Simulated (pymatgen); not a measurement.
# One pattern, four candidates

The powder pattern below belongs to one of these crystals of the rock salt type: NaI (a = 6.47 Å), BaO (a = 5.54 Å), SrO (a = 5.16 Å) or MgO (a = 4.21 Å). It was simulated for Cu Kα₁ radiation (1.5406 Å). Which one?

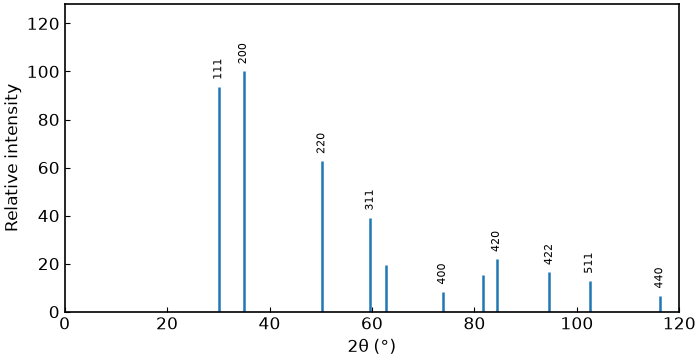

**Answer.** (311) stands at 2θ = 59.70°, so d = 1.5406 / (2 sin 29.850°) = 1.548 Å and a = d√11 = 5.13 Å. That is SrO.

Cost of the run (pymatgen, X-ray powder pattern, SrO): 2.7 s of wall time on 1 thread of Arm Neoverse N1, shared host.
